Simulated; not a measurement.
Geometry relaxation, with input and output: GeH₄Br (charge −1)

System: GeH₄Br, charge −1.
Method: RKS PBE0-D4/def2-TZVPD.

Figures and captions count atoms from 1; the log counts them from 0 in places.

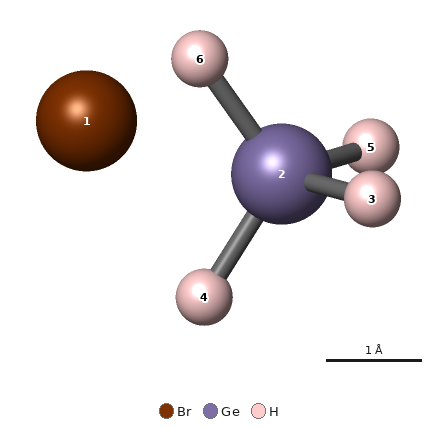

*The input geometry (ball-and-stick view, seen at a tilt; atoms are numbered from 1 in the order of the input). Sticks mark near contacts.*

Bond lengths as drawn: Ge–H 1.54 to 1.59 Å.

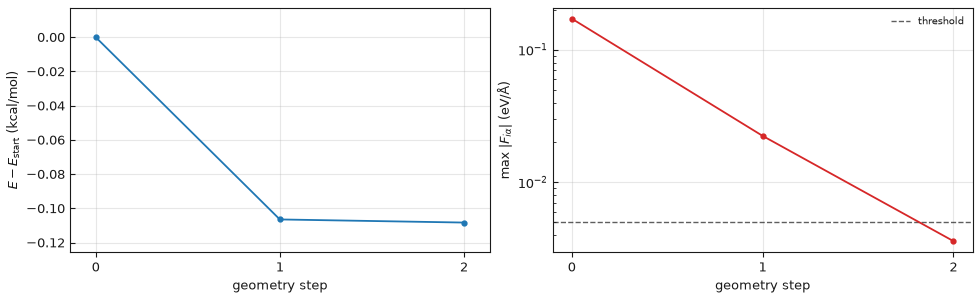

*Progress of the relaxation, step by step (the first geometry is step 0 here and step 1 in the log).*

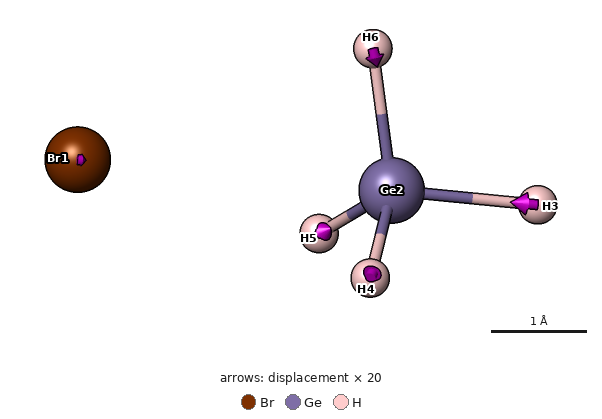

*The starting structure with the displacements as pink arrows, magnified 20 times (ball-and-stick view, seen at a tilt). The two geometries are laid on each other by the best rigid fit.*

After 2 geometry steps the energy has fallen by 0.11 kcal/mol. Largest force component: 0.17 eV/Å at the start, 0.0036 eV/Å at the end. H3 moves most after the best rigid fit: 0.015 Å. Largest moves by element: H 0.015 Å, Br 0.005 Å, Ge 0.002 Å. Among the contacts that change: Ge2–H3 1.587 → 1.574 Å, Ge2–H4 1.540 → 1.529 Å. (Atoms are counted from 1 in the order of the input.)

The input and output of the run follow.

Input
```yaml
crystal:
  periodic: [false, false, false]
  atoms:
    - {symbol: Br, position_ang: [-0.528260, -1.433029, -2.468555]}
    - {symbol: Ge, position_ang: [0.092417, 0.251057, 0.432346]}
    - {symbol: H, position_ang: [0.381761, 1.034468, 1.782042]}
    - {symbol: H, position_ang: [1.455105, 0.144187, -0.277972]}
    - {symbol: H, position_ang: [-0.925641, 1.116930, -0.333678]}
    - {symbol: H, position_ang: [-0.475481, -1.113713, 0.865817]}
basis:
  gaussian: {orbitals: def2-TZVPD}
total_charge: -1
hamiltonian: {xc: pbe0, dispersion: d4}
relax: {f_tol: 0.005, max_steps: 200}
```

Launched with:
```bash
dft run in.yaml --threads 4 --pin off --events-out ev --progress --plain --max-ram 9574MiB
```

Output
```
Functional definition: PBE0
  name "PBE0"
  cite "Adamo & Barone, J. Chem. Phys. 110, 6158 (1999) doi:10.1063/1.478522"
  cite "Perdew, Burke & Ernzerhof, Phys. Rev. Lett. 77, 3865 (1996) doi:10.1103/PhysRevLett.77.3865"
  parent pbe
  parameter a = 0.25
  parameter kappa = 0.804
  parameter beta = 0.06672455060314922
  exchange = (1 - a)*pbe_x(kappa = kappa, mu = beta*pi^2/3) + a*exact_x
  correlation = pbe_c(beta = beta)
1102 factors; their error is unknown
mean field evaluation 1: about -126615.2316 eV, gradient 2.5e1 eV
mean field evaluation 2: about -126615.1843 eV, gradient 2.9e1 eV
mean field evaluation 4: about -126615.8265 eV, gradient 2.7e-1 eV
mean field evaluation 8: about -126616.3770 eV, gradient 3.9e-1 eV
mean field evaluation 16: about -126616.3771 eV, gradient 1.2e-5 eV
mean field -126616.37707190 eV, -4653.0660337294 hartree, gradient 1.2e-5 eV, S^2 0.000000; 0 other end points of the search recorded, 0 dependent functions left out
the calculation of the forces begins
reference -126616.37711342 eV, -4653.0660352551 hartree; 36, 36 occupied and 111, 111 virtual orbitals, 1102 factors
relax step   1: F+E_penalty+E_count = -126616.46056857 eV  Δ(F+E_penalty+E_count) = +0.000e0 eV  max|allowed force component| = 1.718e-1 eV/Å  Δτ_max = 0.0000 Å  (25 SCF iters, accepted)
these checks for a lower state are left out or cut short: starts, cluster_reference, orbital_swaps, neighbouring_geometries, increment
1102 factors; their error is unknown
mean field -126616.38160639 eV, -4653.0662003688 hartree, gradient 9.4e-6 eV, S^2 0.000000; 0 other end points of the search recorded, 0 dependent functions left out
the calculation of the forces begins
reference -126616.38164784 eV, -4653.0662018923 hartree; 36, 36 occupied and 111, 111 virtual orbitals, 1102 factors
relax step   2: F+E_penalty+E_count = -126616.46518629 eV  Δ(F+E_penalty+E_count) = -4.618e-3 eV  max|allowed force component| = 2.241e-2 eV/Å  Δτ_max = 0.0154 Å  (29 SCF iters, accepted)
these checks for a lower state are left out or cut short: starts, cluster_reference, orbital_swaps, neighbouring_geometries, increment
1102 factors; their error is unknown
mean field -126616.38164907 eV, -4653.0662019373 hartree, gradient 9.3e-6 eV, S^2 0.000000; 0 other end points of the search recorded, 0 dependent functions left out
the calculation of the forces begins
reference -126616.38169052 eV, -4653.0662034605 hartree; 36, 36 occupied and 111, 111 virtual orbitals, 1102 factors
relax step   3: F+E_penalty+E_count = -126616.46526455 eV  Δ(F+E_penalty+E_count) = -7.825e-5 eV  max|allowed force component| = 3.601e-3 eV/Å  Δτ_max = 0.0021 Å  (30 SCF iters, accepted)
1102 factors; their error is unknown
mean field evaluation 32: about -126615.8297 eV, gradient 7.6e-5 eV
mean field -126616.38164907 eV, -4653.0662019373 hartree, gradient 9.3e-6 eV, S^2 0.000000; 1 other end points of the search recorded, 0 dependent functions left out
the calculation of the forces begins
reference -126616.38169052 eV, -4653.0662034605 hartree; 36, 36 occupied and 111, 111 virtual orbitals, 1102 factors
Total energy: -126616.46530599 eV, -4653.0692762727 hartree
Atom 0 at    -0.527409    -1.430598    -2.464288 Å, force     0.000744     0.002056     0.003601 eV/Å
Atom 1 at     0.092156     0.250136     0.430846 Å, force     0.000233    -0.000165     0.000147 eV/Å
Atom 2 at     0.378720     1.027023     1.768919 Å, force    -0.000557    -0.000371    -0.001143 eV/Å
Atom 3 at     1.446235     0.145439    -0.272136 Å, force     0.000700    -0.000466    -0.001286 eV/Å
Atom 4 at    -0.918481     1.111888    -0.327247 Å, force    -0.000563     0.000156    -0.000787 eV/Å
Atom 5 at    -0.471321    -1.103988     0.863906 Å, force    -0.000557    -0.001210    -0.000532 eV/Å
Dipole moment:     0.213776     0.580044     0.999084 e Å
```

Trajectory as extended XYZ (Å, eV, eV/Å), 3 frames, from step=1 to step=3
```
6
Properties=species:S:1:pos:R:3:forces:R:3 step=1 energy=-126616.46057
Br   -0.5283   -1.4330   -2.4686    0.0021   0.0059   0.0102
Ge    0.0924    0.2511    0.4323    0.0033   0.0065   0.0131
H     0.3818    1.0345    1.7820   -0.0378  -0.0987  -0.1718
H     1.4551    0.1442   -0.2780   -0.1658   0.0167   0.0935
H    -0.9256    1.1169   -0.3337    0.1269  -0.1020   0.1019
H    -0.4755   -1.1137    0.8658    0.0714   0.1716  -0.0469
6
Properties=species:S:1:pos:R:3:forces:R:3 step=2 energy=-126616.46519
Br   -0.5278   -1.4316   -2.4661    0.0014   0.0037   0.0066
Ge    0.0921    0.2496    0.4302    0.0000   0.0020   0.0027
H     0.3785    1.0272    1.7688   -0.0015  -0.0062  -0.0097
H     1.4483    0.1459   -0.2718   -0.0224  -0.0012   0.0062
H    -0.9194    1.1137   -0.3268    0.0146  -0.0167   0.0062
H    -0.4717   -1.1050    0.8657    0.0079   0.0184  -0.0120
6
Properties=species:S:1:pos:R:3:forces:R:3 step=3 energy=-126616.46527
Br   -0.5274   -1.4306   -2.4643    0.0007   0.0021   0.0036
Ge    0.0922    0.2501    0.4308    0.0002  -0.0002   0.0001
H     0.3787    1.0270    1.7689   -0.0006  -0.0004  -0.0011
H     1.4462    0.1454   -0.2721    0.0007  -0.0005  -0.0013
H    -0.9185    1.1119   -0.3272   -0.0006   0.0002  -0.0008
H    -0.4713   -1.1040    0.8639   -0.0006  -0.0012  -0.0005
```

Summary

```csv
quantity,value
outcome,converged
total energy,−126616.4653 eV
mean-field energy,−126616.3817 eV
dispersion energy,−0.0836 eV
SCF solution under orbital rotations,stable
largest force (length of the vector) at the end,0.004 eV/Å
hardware,"4 threads of Arm Neoverse V2, 23 GiB of memory available, shared host"
wall time,8 s (CPU time 29 s)
peak memory,0.38 GiB
```
